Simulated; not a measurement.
# Cl2GeH4Sn: one molecule under many settings

How do the results and run time of Cl2GeH4Sn respond when the settings are drawn wide?

Program: an electronic-structure code, Gaussian basis. Level of theory: the settings change from run to run. These are calculated values, not measurements.

## Step 1: The relaxed structure

The geometry comes from an earlier relaxation with PBE0-D4 in a triple-zeta def2 set; it is a stationary point, not always the lowest conformer. Sn takes a core potential in def2 sets; no spin-orbit term is included.

SMILES `[Cl][SnH]([Cl])[GeH3]`, 8 atoms, charge 0, spin multiplicity 1.

Atoms are counted from 1 here; the program's logs count them from 0.

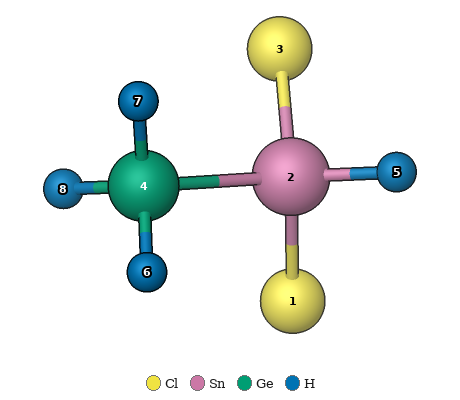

The structure; chlorine yellow, tin pink, germanium teal, hydrogen blue; atoms are numbered from 1 in the order of the file.

As a file:

```xyz
8
charge 0, multiplicity 1
Cl    1.46956   -1.57815    1.90366
Sn    1.16314    0.07273    0.28691
Cl    2.29297   -0.68502   -1.60604
Ge   -1.36692    0.16574   -0.28831
H     2.03158    1.43114    0.83644
H    -2.14211    0.58746    0.96554
H    -1.57490    1.18589   -1.41396
H    -1.78123   -1.23688   -0.74005
```

## Step 2: B97/def2-SVPD

Set apart from the defaults: density fitting with def2-universal-jkfit, relativity set to none, high accuracy.

Input file in.yaml:

```yaml
crystal:
  periodic: [false, false, false]
  atoms:
    - {symbol: Cl, position_ang: [1.469564, -1.578155, 1.903657]}
    - {symbol: Sn, position_ang: [1.163144, 0.072726, 0.286910]}
    - {symbol: Cl, position_ang: [2.292974, -0.685019, -1.606035]}
    - {symbol: Ge, position_ang: [-1.366920, 0.165743, -0.288308]}
    - {symbol: H, position_ang: [2.031576, 1.431138, 0.836442]}
    - {symbol: H, position_ang: [-2.142107, 0.587459, 0.965541]}
    - {symbol: H, position_ang: [-1.574904, 1.185887, -1.413959]}
    - {symbol: H, position_ang: [-1.781228, -1.236879, -0.740049]}
basis:
  gaussian: {orbitals: def2-SVPD, fitting: {mean_field: def2-universal-jkfit}}
hamiltonian: {xc: {name: B97}, pseudopotentials: {relativity: none}}
accuracy: high
output: {forces: true}
```

The run is started by

```
> dft run in.yaml --threads 4 --pin off --events-out ev --progress --plain --max-ram 10444MiB
```

Output, shortened:

```text
Functional definition: B97
  name "B97"
  cite "Becke, J. Chem. Phys. 107, 8554 (1997) doi:10.1063/1.475007"
[...]
      + integral(e_c_pw_opposite_spin*poly(b97_u_opposite, cos0, cos1, cos2))
812 factors; integrals over basis functions are off by at most 3.5e-1 eV
[...]
mean field -87442.69146617 eV, -3213.4596405968 hartree, gradient 2.7e-8 eV, S^2 0.000000; 0 other end points of the search recorded, 0 dependent functions left out
[...]
reference -87442.69146908 eV, -3213.4596407035 hartree; 46, 46 occupied and 110, 110 virtual orbitals, 812 factors
Total energy: -87442.69146908 eV, -3213.4596407035 hartree
Atom 0 at     1.469564    -1.578155     1.903657 Å, force     0.119070    -0.599087     0.611861 eV/Å
Atom 1 at     1.163144     0.072726     0.286910 Å, force    -0.349780     0.721974     0.100657 eV/Å
Atom 2 at     2.292974    -0.685019    -1.606035 Å, force     0.428669    -0.264374    -0.702079 eV/Å
Atom 3 at    -1.366920     0.165743    -0.288308 Å, force    -0.187620     0.007780    -0.043318 eV/Å
Atom 4 at     2.031576     1.431138     0.836442 Å, force     0.091204     0.124593     0.053397 eV/Å
Atom 5 at    -2.142107     0.587459     0.965541 Å, force    -0.049187     0.025520     0.069886 eV/Å
Atom 6 at    -1.574904     1.185887    -1.413959 Å, force    -0.018935     0.059214    -0.063824 eV/Å
Atom 7 at    -1.781228    -1.236879    -0.740049 Å, force    -0.033421    -0.075620    -0.026580 eV/Å
Dipole moment:    -0.546956     0.500393    -0.000714 e Å
```

Wall time 8 s (4 threads of Intel Xeon 6975P-C, shared host); peak memory 0.72 GiB.

Largest force 0.865 eV/Å, dipole 3.56 D.

## Step 3: LC-wPBE/def2-TZVPD

Set apart from the defaults: atoms shaken by 0.08 Å.

Input file in.yaml:

```yaml
crystal:
  periodic: [false, false, false]
  atoms:
    - {symbol: Cl, position_ang: [1.452280, -1.540640, 1.910388]}
    - {symbol: Sn, position_ang: [1.087504, -0.119061, 0.287270]}
    - {symbol: Cl, position_ang: [2.198505, -0.753521, -1.637222]}
    - {symbol: Ge, position_ang: [-1.282470, 0.137201, -0.160718]}
    - {symbol: H, position_ang: [1.998503, 1.383638, 0.830942]}
    - {symbol: H, position_ang: [-2.177620, 0.567556, 0.881191]}
    - {symbol: H, position_ang: [-1.430637, 1.113321, -1.460124]}
    - {symbol: H, position_ang: [-1.872988, -1.323569, -0.554935]}
basis:
  gaussian: {orbitals: def2-TZVPD}
hamiltonian: {xc: {name: LC-wPBE}}
output: {forces: true}
```

Launched as before.

Output, shortened:

```text
Functional definition: LC-wPBE
  name "LC-wPBE"
  cite "Vydrov & Scuseria, J. Chem. Phys. 125, 234109 (2006) doi:10.1063/1.2409292"
  cite "Heyd & Scuseria, J. Chem. Phys. 120, 7274 (2004) doi:10.1063/1.1668634"
  cite "Ernzerhof & Perdew, J. Chem. Phys. 109, 3313 (1998) doi:10.1063/1.476928"
  cite "Perdew, Burke & Ernzerhof, Phys. Rev. Lett. 77, 3865 (1996) doi:10.1103/PhysRevLett.77.3865"
  parent pbe
[...]
1541 factors; their error is unknown
602 factors; integrals over basis functions are off by at most 3.9e-5 eV
[...]
mean field -87449.81210641 eV, -3213.7213192990 hartree, gradient 7.5e-5 eV, S^2 0.000000; 0 other end points of the search recorded, 0 dependent functions left out
[...]
reference -87449.81210642 eV, -3213.7213192995 hartree; 46, 46 occupied and 192, 192 virtual orbitals, 1541 factors
Total energy: -87449.81210642 eV, -3213.7213192995 hartree
Atom 0 at     1.452280    -1.540640     1.910388 Å, force     0.410187    -1.673379     1.585693 eV/Å
Atom 1 at     1.087504    -0.119061     0.287270 Å, force     2.141979     3.060839    -0.582293 eV/Å
Atom 2 at     2.198505    -0.753521    -1.637222 Å, force    -0.101404    -0.123683     0.091848 eV/Å
Atom 3 at    -1.282470     0.137201    -0.160718 Å, force    -1.612384    -1.035564    -3.447304 eV/Å
Atom 4 at     1.998503     1.383638     0.830942 Å, force    -0.839637    -1.314030    -0.554058 eV/Å
Atom 5 at    -2.177620     0.567556     0.881191 Å, force    -0.796638     0.767952     1.465343 eV/Å
Atom 6 at    -1.430637     1.113321    -1.460124 Å, force     0.144615    -0.927322     1.254468 eV/Å
Atom 7 at    -1.872988    -1.323569    -0.554935 Å, force     0.653282     1.245188     0.186303 eV/Å
Dipole moment:    -0.448814     0.301495     0.142607 e Å
```

Wall time 2.8 s (4 threads of Intel Xeon 6975P-C, shared host); peak memory 0.69 GiB.

Largest force 3.944 eV/Å, dipole 2.69 D.

## Step 4: CAM-B3LYP/def2-TZVPP

Set apart from the defaults: a point charge of 2.00 e beside it, high accuracy.

Input file in.yaml:

```yaml
crystal:
  periodic: [false, false, false]
  atoms:
    - {symbol: Cl, position_ang: [1.469564, -1.578155, 1.903657]}
    - {symbol: Sn, position_ang: [1.163144, 0.072726, 0.286910]}
    - {symbol: Cl, position_ang: [2.292974, -0.685019, -1.606035]}
    - {symbol: Ge, position_ang: [-1.366920, 0.165743, -0.288308]}
    - {symbol: H, position_ang: [2.031576, 1.431138, 0.836442]}
    - {symbol: H, position_ang: [-2.142107, 0.587459, 0.965541]}
    - {symbol: H, position_ang: [-1.574904, 1.185887, -1.413959]}
    - {symbol: H, position_ang: [-1.781228, -1.236879, -0.740049]}
basis:
  gaussian: {orbitals: def2-TZVPP, point_charges: [{charge: 2.00, position_ang: [6.571, 0.772, 0.246]}]}
hamiltonian: {xc: {name: CAM-B3LYP}}
accuracy: high
```

Launched as before.

Output, shortened:

```text
Functional definition: CAM-B3LYP
  name "CAM-B3LYP"
  cite "Yanai, Tew & Handy, Chem. Phys. Lett. 393, 51 (2004) doi:10.1016/j.cplett.2004.06.011"
  cite "Iikura, Tsuneda, Yanai & Hirao, J. Chem. Phys. 115, 3540 (2001) doi:10.1063/1.1383587"
  cite "Becke, Phys. Rev. A 38, 3098 (1988) doi:10.1103/PhysRevA.38.3098"
  cite "Lee, Yang & Parr, Phys. Rev. B 37, 785 (1988) doi:10.1103/PhysRevB.37.785"
  cite "Vosko, Wilk & Nusair, Can. J. Phys. 58, 1200 (1980) doi:10.1139/p80-159"
[...]
  # Exact exchange under (alpha + beta erf(omega r))/r, Becke's under what is left of 1/r.
[...]
4012 factors; integrals over basis functions are off by at most 3.9e-8 eV
658 factors; integrals over basis functions are off by at most 1.8e-9 eV
[...]
mean field -87467.79415646 eV, -3214.3821474495 hartree, gradient 7.9e-9 eV, S^2 0.000000; 0 other end points of the search recorded, 0 dependent functions left out
reference -87467.79417984 eV, -3214.3821483087 hartree; 46, 46 occupied and 192, 192 virtual orbitals, 4012 factors
Total energy: -87467.79417984 eV, -3214.3821483087 hartree
```

Wall time 9 s (4 threads of Intel Xeon 6975P-C, shared host); peak memory 2 GiB.

## Step 5: RPBE/ANO-RCC-VTZP

Options: D3(BJ) with three-body dispersion, relativity set to scalar.

in.yaml, as its differences from that of step 4:

```diff
@@ -12,4 +12,4 @@
 basis:
-  gaussian: {orbitals: def2-TZVPP, point_charges: [{charge: 2.00, position_ang: [6.571, 0.772, 0.246]}]}
-hamiltonian: {xc: {name: CAM-B3LYP}}
-accuracy: high
+  gaussian: {orbitals: ANO-RCC-VTZP}
+hamiltonian: {xc: {name: RPBE}, dispersion: d3bjatm, pseudopotentials: {relativity: scalar}}
+output: {forces: true}
```

Same command.

Output, shortened:

```text
Functional definition: RPBE
  name "RPBE"
  cite "Hammer, Hansen & Nørskov, Phys. Rev. B 59, 7413 (1999) doi:10.1103/PhysRevB.59.7413"
  cite "Perdew, Burke & Ernzerhof, Phys. Rev. Lett. 77, 3865 (1996) doi:10.1103/PhysRevLett.77.3865"
[...]
1983 factors; their error is unknown
[...]
mean field -250369.54482598 eV, -9200.9110657820 hartree, gradient 6.8e-5 eV, S^2 0.000000; 0 other end points of the search recorded, 0 dependent functions left out
[...]
reference -250369.54491983 eV, -9200.9110692310 hartree; 60, 60 occupied and 175, 175 virtual orbitals, 1983 factors
Total energy: -250371.33036081 eV, -9200.9766829768 hartree
Relativity: scalar
Atom 0 at     1.469564    -1.578155     1.903657 Å, force     0.035197    -0.246237     0.238053 eV/Å
Atom 1 at     1.163144     0.072726     0.286910 Å, force    -0.386093     0.153800    -0.053104 eV/Å
Atom 2 at     2.292974    -0.685019    -1.606035 Å, force     0.158269    -0.113180    -0.283012 eV/Å
Atom 3 at    -1.366920     0.165743    -0.288308 Å, force     0.099199    -0.013795     0.019054 eV/Å
Atom 4 at     2.031576     1.431138     0.836442 Å, force     0.141134     0.216031     0.088371 eV/Å
Atom 5 at    -2.142107     0.587459     0.965541 Å, force    -0.029126     0.014824     0.048525 eV/Å
Atom 6 at    -1.574904     1.185887    -1.413959 Å, force    -0.008484     0.037898    -0.043335 eV/Å
Atom 7 at    -1.781228    -1.236879    -0.740049 Å, force    -0.010096    -0.049340    -0.014551 eV/Å
Dipole moment:    -0.510345     0.460930    -0.002187 e Å
```

It took 4.6 s on 4 threads of Intel Xeon 6975P-C, shared host; peak memory 0.65 GiB.

Largest force 0.419 eV/Å, dipole 3.30 D.

## Step 6: PBEsol/ANO-RCC-VTZP

Set apart from the defaults: atoms shaken by 0.08 Å, D4 dispersion.

Input file in.yaml:

```yaml
crystal:
  periodic: [false, false, false]
  atoms:
    - {symbol: Cl, position_ang: [1.384523, -1.571950, 2.023780]}
    - {symbol: Sn, position_ang: [1.063902, 0.003930, 0.342793]}
    - {symbol: Cl, position_ang: [2.203866, -0.455903, -1.611144]}
    - {symbol: Ge, position_ang: [-1.251400, 0.197222, -0.326006]}
    - {symbol: H, position_ang: [2.068210, 1.397564, 0.832825]}
    - {symbol: H, position_ang: [-2.226214, 0.548406, 0.996280]}
    - {symbol: H, position_ang: [-1.578269, 1.144030, -1.412990]}
    - {symbol: H, position_ang: [-1.716402, -1.169536, -0.666792]}
basis:
  gaussian: {orbitals: ANO-RCC-VTZP}
hamiltonian: {xc: {name: PBEsol}, dispersion: d4}
output: {forces: true}
```

The command is unchanged.

Output, shortened:

```text
Functional definition: PBEsol
  name "PBEsol"
  cite "Perdew et al., Phys. Rev. Lett. 100, 136406 (2008) doi:10.1103/PhysRevLett.100.136406"
  cite "Perdew, Burke & Ernzerhof, Phys. Rev. Lett. 77, 3865 (1996) doi:10.1103/PhysRevLett.77.3865"
  parent pbesol
[...]
1983 factors; their error is unknown
[...]
mean field -250186.74301874 eV, -9194.1932232735 hartree, gradient 3.3e-5 eV, S^2 0.000000; 0 other end points of the search recorded, 0 dependent functions left out
[...]
reference -250186.74311176 eV, -9194.1932266919 hartree; 60, 60 occupied and 175, 175 virtual orbitals, 1983 factors
Total energy: -250186.82949323 eV, -9194.1964011525 hartree
Relativity: scalar
Atom 0 at     1.384523    -1.571950     2.023780 Å, force    -0.019472    -0.161310    -0.064074 eV/Å
Atom 1 at     1.063902     0.003930     0.342793 Å, force     2.100415     1.245555     0.918663 eV/Å
Atom 2 at     2.203866    -0.455903    -1.611144 Å, force     0.261063    -0.415197    -0.476407 eV/Å
Atom 3 at    -1.251400     0.197222    -0.326006 Å, force    -2.685410     0.321817     1.930780 eV/Å
Atom 4 at     2.068210     1.397564     0.832825 Å, force    -0.582476    -0.596705    -0.023636 eV/Å
Atom 5 at    -2.226214     0.548406     0.996280 Å, force     1.096731    -0.182406    -1.259642 eV/Å
Atom 6 at    -1.578269     1.144030    -1.412990 Å, force     0.012893     0.635667    -0.659303 eV/Å
Atom 7 at    -1.716402    -1.169536    -0.666792 Å, force    -0.183745    -0.847420    -0.366381 eV/Å
Dipole moment:    -0.455750     0.342359    -0.040034 e Å
```

It took 4.6 s on 4 threads of Intel Xeon 6975P-C, shared host; peak memory 0.65 GiB.

Largest force 3.323 eV/Å, dipole 2.74 D.

(Continued in part 2 of 2.)
